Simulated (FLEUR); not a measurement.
# Collinear magnetic orders of CrSe2 with FLEUR, part 2 of 3

A self-consistent run ends on one state, which hangs on the start. Several orders of CrSe2 are started in FLEUR and their energies compared.

FLEUR MaX-R8.1; LDA (VWN) with U = 4.4 eV, J = 0.9 eV on Cr d; all-electron FLAPW, Dirac cores, scalar-relativistic bands.

So far, largest spin moment in the muffin-tin sphere (μB): step 2 (run 1 (ferro +)) 2.90.

### Step 3. Run 2 (antiferro q=(0,1/2,1/2) +-)

Another pattern of signs weighs the neighbour shells otherwise.

This order needs a doubled cell of 6 atoms. Its mesh is not equivalent to the first one. The k list default-1 (kpts.xml, not shown) is a Γ-centred 8×4×4 mesh.

File inp.xml:

```
<?xml version="1.0" encoding="UTF-8" standalone="no"?>
<fleurInput fleurInputVersion="0.39">
   <comment>
      CrSe2
   </comment>
   <calculationSetup>
      <cutoffs Kmax="3.6" Gmax="10.8" GmaxXC="10.8" numbands="0"/>
      <scfLoop itmax="130" minDistance="0.0001" maxIterBroyd="15" imix="Anderson" alpha="0.05" precondParam="0.0" spinf="2.0" sdNocoIR="T"/>
      <coreElectrons ctail="T" frcor="F" kcrel="0" coretail_lmax="0"/>
      <xcFunctional name="vwn" relativisticCorrections="F"/>
      <magnetism jspins="2"/>
      <soc l_soc="F" theta="0.0" phi="0.0" spav="F"/>
      <expertModes spex="0" secvar="F"/>
      <geometryOptimization l_f="F" forcealpha="1.0" forcemix="BFGS" epsdisp="0.00001" epsforce="0.00001"/>
      <ldaU l_linMix="F" mixParam="0.05" spinf="1.0"/>
   </calculationSetup>
   <cell>
      <bzIntegration valenceElectrons="92.0" mode="hist" fermiSmearingEnergy="0.00110248">
         <kPointListSelection listName="default-1"/>
         <xi:include xmlns:xi="http://www.w3.org/2001/XInclude" href="kpts.xml"> </xi:include>
      </bzIntegration>
      <xi:include xmlns:xi="http://www.w3.org/2001/XInclude" href="sym.xml"> </xi:include>
      <bulkLattice scale="1.0">
         <bravaisMatrix>
            <row-1>    6.6670781183708128     0.0000000000000000     0.0000000000000000</row-1>
            <row-2>   -6.6670781183708128    11.5477180388949066     0.0000000000000000</row-2>
            <row-3>   -3.3335390591854064     5.7738590194474533    10.9094396806507401</row-3>
         </bravaisMatrix>
      </bulkLattice>
   </cell>
   <atomSpecies>
      <species name="Chromium (3.000" element="Cr" atomicNumber="24">
         <mtSphere radius="2.29" gridPoints="757" logIncrement="0.016"/>
         <atomicCutoffs lmax="8" lnonsphr="6"/>
         <electronConfig flipSpins="F">
            <coreConfig>(1s1/2) (2s1/2) (2p1/2) (2p3/2)</coreConfig>
            <valenceConfig>(3s1/2) (3p1/2) (3p3/2) (4s1/2) (3d3/2) (3d5/2)</valenceConfig>
            <stateOccupation state="(4s1/2)" spinUp="0.5" spinDown="0.5"/>
            <stateOccupation state="(3d3/2)" spinUp="1.0" spinDown="1.0"/>
            <stateOccupation state="(3d5/2)" spinUp="3.0" spinDown="0.0"/>
         </electronConfig>
         <energyParameters s="4" p="4" d="3" f="4"/>
         <ldaU l="2" U="4.4" J="0.9" l_amf="F"/>
         <lo type="SCLO" l="0" n="3" eDeriv="0"/>
         <lo type="SCLO" l="1" n="3" eDeriv="0"/>
      </species>
      <species name="Chromium (-3.000" element="Cr" atomicNumber="24">
         <mtSphere radius="2.29" gridPoints="757" logIncrement="0.016"/>
         <atomicCutoffs lmax="8" lnonsphr="6"/>
         <electronConfig flipSpins="F">
            <coreConfig>(1s1/2) (2s1/2) (2p1/2) (2p3/2)</coreConfig>
            <valenceConfig>(3s1/2) (3p1/2) (3p3/2) (4s1/2) (3d3/2) (3d5/2)</valenceConfig>
            <stateOccupation state="(4s1/2)" spinUp="0.5" spinDown="0.5"/>
            <stateOccupation state="(3d3/2)" spinUp="1.0" spinDown="1.0"/>
            <stateOccupation state="(3d5/2)" spinUp="0.0" spinDown="3.0"/>
         </electronConfig>
         <energyParameters s="4" p="4" d="3" f="4"/>
         <ldaU l="2" U="4.4" J="0.9" l_amf="F"/>
         <lo type="SCLO" l="0" n="3" eDeriv="0"/>
         <lo type="SCLO" l="1" n="3" eDeriv="0"/>
      </species>
      <species name="Selenium (Se)" element="Se" atomicNumber="34">
         <mtSphere radius="2.29" gridPoints="757" logIncrement="0.016"/>
         <atomicCutoffs lmax="8" lnonsphr="6"/>
         <electronConfig flipSpins="F">
            <coreConfig>(1s1/2) (2s1/2) (2p1/2) (2p3/2) (3s1/2) (3p1/2) (3p3/2)</coreConfig>
            <valenceConfig>(4s1/2) (3d3/2) (3d5/2) (4p1/2) (4p3/2)</valenceConfig>
            <stateOccupation state="(4p1/2)" spinUp="0.666667" spinDown="0.666667"/>
            <stateOccupation state="(4p3/2)" spinUp="1.333333" spinDown="1.333333"/>
         </electronConfig>
         <energyParameters s="4" p="4" d="3" f="4"/>
      </species>
   </atomSpecies>
   <atomGroups>
      <atomGroup species="Chromium (3.000">
         <relPos label="                   1">.0000000000 .0000000000 .0000000000</relPos>
         <force calculate="T" relaxXYZ="TTT"/>
      </atomGroup>
      <atomGroup species="Chromium (-3.000">
         <relPos label="                   2">.0000000000 1.000/2.000 .0000000000</relPos>
         <force calculate="T" relaxXYZ="TTT"/>
      </atomGroup>
      <atomGroup species="Selenium (Se)">
         <relPos label="                   3">-1.000/3.000 -.2097588400 -.2471489900</relPos>
         <relPos label="                   5">1.000/3.000 .2097588400 .2471489900</relPos>
         <force calculate="T" relaxXYZ="TTT"/>
      </atomGroup>
      <atomGroup species="Selenium (Se)">
         <relPos label="                   4">-1.000/3.000 .2902411600 -.2471489900</relPos>
         <relPos label="                   6">1.000/3.000 -.2902411600 .2471489900</relPos>
         <force calculate="T" relaxXYZ="TTT"/>
      </atomGroup>
   </atomGroups>
   <output dos="F" band="F" slice="F">
      <bandDOS minEnergy="-.5*Htr" maxEnergy="0.5*Htr" sigma="0.015" storeEVData="T"/>
      <plotting iplot="0" polar="F">
         <plot TwoD="T" vec1="  1.0  0.0  0.0" vec2="  0.0  1.0  0.0" vec3="  0.0  0.0  1.0" zero="  0.0  0.0  0.0" file="plot"/>
      </plotting>
      <moessbauerParams electricFieldGradient="F" isomerShift="F" coreHyperfine="F" valenceHyperfine="F"/>
   </output>
</fleurInput>
```

File crystal.txt:

```
CrSe2
&input film=F cartesian=F /
3.52806580360  0.00000000000  0.00000000000
-3.52806580360  6.11078922420  0.00000000000
-1.76403290180  3.05539461210  5.77302686280
1.8897261246
1.0 1.0 1.0

6
24 0.00000000000  0.00000000000  0.00000000000 : 3.000
24 0.00000000000  0.50000000000  0.00000000000 : -3.000
34 0.66666666500  0.79024116000  0.75285101000
34 0.66666666500  0.29024116000  0.75285101000
34 0.33333333500  0.20975884000  0.24714899000
34 0.33333333500  0.70975884000  0.24714899000

&kpt div1=8 div2=4 div3=4 gamma=T /
```

Started as:

```
OMP_NUM_THREADS=1 inpgen -f crystal.txt > inpgen.log  # inp.xml is then edited as shown
OMP_NUM_THREADS=1 mpirun -n 4 fleur_MPI > fleur.log
```

The program printed:

```text
[banner, memory and clock lines left out]
Welcome to FLEUR        (www.flapw.de)
      MaX-Release 8.1          (www.max-centre.eu)

 ========== k-point set info ==========
 Selected k-point list: default-1
 k-point list type: mesh
 8 x 4 x 4
 Number of k points: 68

 ------------Calculation Setup---------------------------
 Number of PE/node        :            4
 Number of OMP-threads    :            1
 k-points in parallel     :            4
 pe's per k-point         :            1
 No of k-point loops      :           17
 Eigenvalue solver        :       lapack
 Number of basis functions:          715
 Approximate size of matrices (H+S) per k-point:         0.008 GB
 no density matrix found ... skipping LDA+U
 Reset of history
 Iteration:     1   Distance:      23.65096093 me/bohr^3
 Iteration:     2   Distance:      19.21047914 me/bohr^3
 Iteration:     3   Distance:      11.63035110 me/bohr^3
 Iteration:     4   Distance:      10.36106827 me/bohr^3
 Iteration:     5   Distance:       8.13593159 me/bohr^3
 Iteration:     6   Distance:       3.03714770 me/bohr^3
 Iteration:     7   Distance:       2.63397317 me/bohr^3
 Iteration:     8   Distance:       1.91404748 me/bohr^3
 Iteration:     9   Distance:       1.05115982 me/bohr^3
 Iteration:    10   Distance:       0.19342482 me/bohr^3
 Iteration:    11   Distance:       0.26601889 me/bohr^3
 Iteration:    12   Distance:       0.06858491 me/bohr^3
 Iteration:    13   Distance:       0.06339684 me/bohr^3
 Iteration:    14   Distance:       0.03107411 me/bohr^3
 Iteration:    15   Distance:       0.03174044 me/bohr^3
 Iteration:    16   Distance:       0.01368434 me/bohr^3
 Iteration:    17   Distance:       0.01237960 me/bohr^3
 Iteration:    18   Distance:       0.00646378 me/bohr^3
 Iteration:    19   Distance:       0.00632814 me/bohr^3
 Iteration:    20   Distance:       0.00156104 me/bohr^3
 Iteration:    21   Distance:       0.00083048 me/bohr^3
 Iteration:    22   Distance:       0.00079811 me/bohr^3
 Iteration:    23   Distance:       0.00024283 me/bohr^3
 Iteration:    24   Distance:       0.00007026 me/bohr^3

 ********************************************************************
 Run finished successfully
 Stop message:
   all done
 ********************************************************************

--- out.xml (last complete iteration) ---
<iteration numberForCurrentRun="   24" overallNumber="   24">
         [... left out ...]
         <bandgap value="0.0000012750" units="eV"/>
         <sumValenceSingleParticleEnergies value="-85.8951745116" units="Htr"/>
         <FermiEnergy value="0.1985720332" units="Htr"/>
         <valenceDensity>
            <mtCharges spin="1">
               <mtCharge atomType="1" total="7.6750856" s="1.1317246" p="3.1337712" d="3.3939107" f="0.0130855"/>
               <mtCharge atomType="2" total="4.8528583" s="1.1167512" p="3.1135982" d="0.6072423" f="0.0124411"/>
               <mtCharge atomType="3" total="7.0894023" s="0.7859572" p="1.2967507" d="5.0019835" f="0.0035805"/>
               <mtCharge atomType="4" total="7.0858890" s="0.7850250" p="1.2917162" d="5.0028197" f="0.0047773"/>
            </mtCharges>
            <mtCharges spin="2">
               <mtCharge atomType="1" total="4.8528597" s="1.1167512" p="3.1135983" d="0.6072436" f="0.0124411"/>
               <mtCharge atomType="2" total="7.6750828" s="1.1317245" p="3.1337711" d="3.3939080" f="0.0130855"/>
               <mtCharge atomType="3" total="7.0858888" s="0.7850250" p="1.2917160" d="5.0028197" f="0.0047773"/>
               <mtCharge atomType="4" total="7.0894023" s="0.7859572" p="1.2967507" d="5.0019835" f="0.0035805"/>
            </mtCharges>
            <spinDependentCharge spin="1" total="46.0000009" interstitial="5.1214743" mtSpheres="40.8785266"/>
            <spinDependentCharge spin="2" total="45.9999991" interstitial="5.1214744" mtSpheres="40.8785247"/>
            <totalCharge value="92.0000000000"/>
         </valenceDensity>
         [... left out ...]
         <magneticMomentsInMTSpheres units="muBohr">
            <globalMagMoment atomType="1" vec="0.00000   0.00000   2.82223"/>
            <localMagMoment atomType="1" vec="0.00000   0.00000   2.82223"/>
            <globalMagMoment atomType="2" vec="0.00000   0.00000  -2.82222"/>
            <localMagMoment atomType="2" vec="0.00000   0.00000  -2.82222"/>
            <globalMagMoment atomType="3" vec="0.00000   0.00000   0.00351"/>
            <localMagMoment atomType="3" vec="0.00000   0.00000   0.00351"/>
            <globalMagMoment atomType="4" vec="0.00000   0.00000  -0.00351"/>
            <localMagMoment atomType="4" vec="0.00000   0.00000  -0.00351"/>
         </magneticMomentsInMTSpheres>
         [... left out ...]
         <totalEnergy value="   -11806.0002547116" units="Htr">
            <sumOfEigenvalues value="    -6839.6814719492">
               <coreElectrons value="-6753.7862974376"/>
               <valenceElectrons value="-85.8951745116"/>
            </sumOfEigenvalues>
            <densityCoulombPotentialIntegral value="-18323.9393222685"/>
            <densityEffectivePotentialIntegral value="-18897.4447458290"/>
            <chargeDenXCDenIntegral value="-433.0207802408"/>
            <FockExchangeEnergyValence value="0.0000000000"/>
            <FockExchangeEnergyCore value="0.0000000000"/>
         [... left out ...]
            <dftUCorrection value="-0.3663931884"/>
            <tkbTimesEntropy value="0.0003618576"/>
            <freeEnergy value="-11806.0006165692"/>
            <extrapolationTo0K value="-11806.0004356404"/>
         </totalEnergy>
         [... left out ...]
         <ldaUDensityMatrixConvergence>
            <distance spin="1" distance="0.000013"/>
            <distance spin="2" distance="0.000011"/>
         </ldaUDensityMatrixConvergence>
         <densityConvergence units="me/bohr^3">
            <chargeDensity spin="1" distance="0.0000437449"/>
            <chargeDensity spin="2" distance="0.0000409449"/>
            <overallChargeDensity distance="0.0000702609"/>
            <spinDensity distance="0.0000473668"/>
         </densityConvergence>
      </iteration>
```

The job ended after 2.4 min (4 MPI ranks of Intel Xeon 6975P-C (Granite Rapids), shared host; peak memory 0.65 GiB).

Spin moment in the muffin-tin sphere by atom:

| atom | spin moment in the muffin-tin sphere (μB) |
| --- | --- |
| Cr1 | 2.82 |
| Cr2 | -2.82 |
| Se3 | 0.00 |
| Se4 | 0.00 |
| Se5 | 0.00 |
| Se6 | 0.00 |

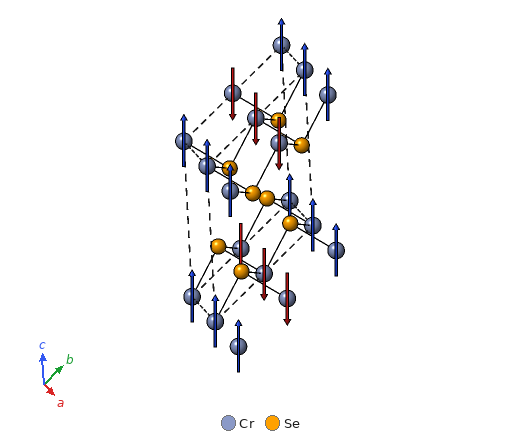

Spin moment in the muffin-tin sphere as arrows, the longest 2.82 μB. Up and down stand for the sign. Arrows give size and sign along the axis of quantisation, drawn up and down the page. The two directions have two colours. Bonds to atoms that aren't drawn are left out. 2×1×1 cells are drawn. Some periodic images of atoms are drawn too.

Numbers from this step:

```
free energy                                                       : -321257.6428 eV
program's band gap on this mesh (in a metal only a level spacing) : 1.28e-6 eV
magnetization                                                     : 0 μB
final state                                                       : antiferromagnetic
```

It lies 66.3 meV a seeded atom over the first start, and its largest moment is 2.82 μB against 2.90 μB.

### Step 4. Run 3 (antiferro q=(0,0,1/2) +-)

An opposed order shows whether neighbours prefer unlike signs.

The cell is doubled to 6 atoms to hold this order. The mesh is halved along the doubled vector, so that both cells sample the same points. The k list default-1 (kpts.xml, not shown) is a Γ-centred 8×8×2 mesh.

inp.xml, as its differences from that of step 3:

```diff
@@ -24,5 +24,5 @@
          <bravaisMatrix>
-            <row-1>    6.6670781183708128     0.0000000000000000     0.0000000000000000</row-1>
-            <row-2>   -6.6670781183708128    11.5477180388949066     0.0000000000000000</row-2>
-            <row-3>   -3.3335390591854064     5.7738590194474533    10.9094396806507401</row-3>
+            <row-1>    6.6670781183330181     0.0000000000188973     0.0000000000000000</row-1>
+            <row-2>   -3.3335390591665091     5.7738590194852479     0.0000000000000000</row-2>
+            <row-3>    0.0000000000000000     0.0000000000000000    21.8188793613014802</row-3>
          </bravaisMatrix>
@@ -79,3 +79,3 @@
       <atomGroup species="Chromium (-3.000">
-         <relPos label="                   2">.0000000000 1.000/2.000 .0000000000</relPos>
+         <relPos label="                   2">.0000000000 .0000000000 1.000/2.000</relPos>
          <force calculate="T" relaxXYZ="TTT"/>
@@ -83,4 +83,4 @@
       <atomGroup species="Selenium (Se)">
-         <relPos label="                   3">-1.000/3.000 -.2097588400 -.2471489900</relPos>
-         <relPos label="                   5">1.000/3.000 .2097588400 .2471489900</relPos>
+         <relPos label="                   3">-1.000/3.000 1.000/3.000 .3764255050</relPos>
+         <relPos label="                   6">1.000/3.000 -1.000/3.000 -.3764255050</relPos>
          <force calculate="T" relaxXYZ="TTT"/>
@@ -88,4 +88,4 @@
       <atomGroup species="Selenium (Se)">
-         <relPos label="                   4">-1.000/3.000 .2902411600 -.2471489900</relPos>
-         <relPos label="                   6">1.000/3.000 -.2902411600 .2471489900</relPos>
+         <relPos label="                   4">-1.000/3.000 1.000/3.000 -.1235744950</relPos>
+         <relPos label="                   5">1.000/3.000 -1.000/3.000 .1235744950</relPos>
          <force calculate="T" relaxXYZ="TTT"/>
```

File crystal.txt:

```
CrSe2
&input film=F cartesian=F /
3.52806580358  0.00000000001  0.00000000000
-1.76403290179  3.05539461212  0.00000000000
0.00000000000  0.00000000000  11.54605372560
1.8897261246
1.0 1.0 1.0

6
24 0.00000000000  0.00000000000  0.00000000000 : 3.000
24 0.00000000000  0.00000000000  0.50000000000 : -3.000
34 0.66666666667  0.33333333333  0.37642550500
34 0.66666666667  0.33333333333  0.87642550500
34 0.33333333333  0.66666666667  0.12357449500
34 0.33333333333  0.66666666667  0.62357449500

&kpt div1=8 div2=8 div3=2 gamma=T /
```

The program printed:

```text
[banner, memory and clock lines left out]
Welcome to FLEUR        (www.flapw.de)
      MaX-Release 8.1          (www.max-centre.eu)

 ========== k-point set info ==========
 Selected k-point list: default-1
 k-point list type: mesh
 8 x 8 x 2
 Number of k points: 20

 [... set-up left out ...]
 no density matrix found ... skipping LDA+U
 Reset of history
 Iteration:     1   Distance:      23.39246138 me/bohr^3
 Iteration:     2   Distance:      20.42430307 me/bohr^3
 Iteration:     3   Distance:      12.03673488 me/bohr^3
 Iteration:     4   Distance:       9.19550765 me/bohr^3
[...]
[... left out ...]
            <freeEnergy value="-11806.0047418046"/>
            <extrapolationTo0K value="-11806.0046269964"/>
         </totalEnergy>
         [... left out ...]
         <ldaUDensityMatrixConvergence>
            <distance spin="1" distance="0.000006"/>
            <distance spin="2" distance="0.000006"/>
         </ldaUDensityMatrixConvergence>
         <densityConvergence units="me/bohr^3">
            <chargeDensity spin="1" distance="0.0000437611"/>
            <chargeDensity spin="2" distance="0.0000442630"/>
            <overallChargeDensity distance="0.0000591522"/>
            <spinDensity distance="0.0000651882"/>
         </densityConvergence>
      </iteration>
```

Run time: 41 s. Hardware: 4 MPI ranks; peak memory 0.38 GiB.

Spin moment in the muffin-tin sphere by atom:

| atom | spin moment in the muffin-tin sphere (μB) |
| --- | --- |
| Cr1 | 2.92 |
| Cr2 | -2.92 |
| Se3 | 0.17 |
| Se4 | -0.17 |
| Se5 | -0.17 |
| Se6 | 0.17 |

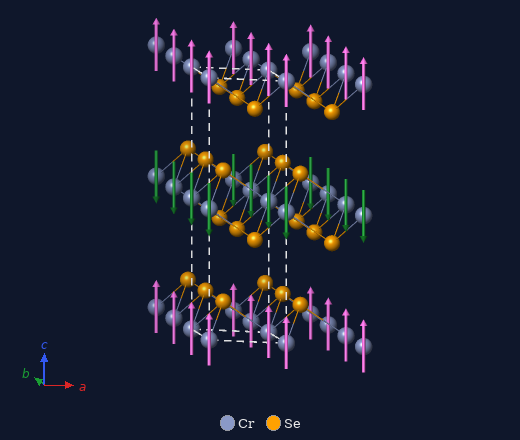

Spin moment in the muffin-tin sphere as arrows, the longest 2.92 μB. Up and down stand for the sign. Arrows give size and sign along the axis of quantisation, drawn up and down the page. The two directions have two colours. Bonds to atoms that aren't drawn are left out. 2×3×1 cells are drawn. Some periodic images of atoms are drawn too.

Read from the output:

```
free energy                                                       : -321257.7551 eV
program's band gap on this mesh (in a metal only a level spacing) : 3.45e-7 eV
magnetization                                                     : 0 μB
final state                                                       : antiferromagnetic
```

It lies 10.2 meV a seeded atom over the first start, and its largest moment is 2.92 μB against 2.90 μB.

[end of part 2 of 3]

[Logs and program files are shortened in this print: banners, set-up blocks, solver, clock and traceback lines can be left out without a mark of their own.]

[Logs are printed without paths, hosts, clocks, repeated set-up lines and the standing remarks that a program may print on its own settings, such as how far it seeks lower states.]

[Hosts, paths, dates, database ids (printed as entryN), source tags and the programs' standing remarks are cut or masked in the printed files.]

[Where a cell is said to come from a database of computed structures, the database is the Materials Project.]
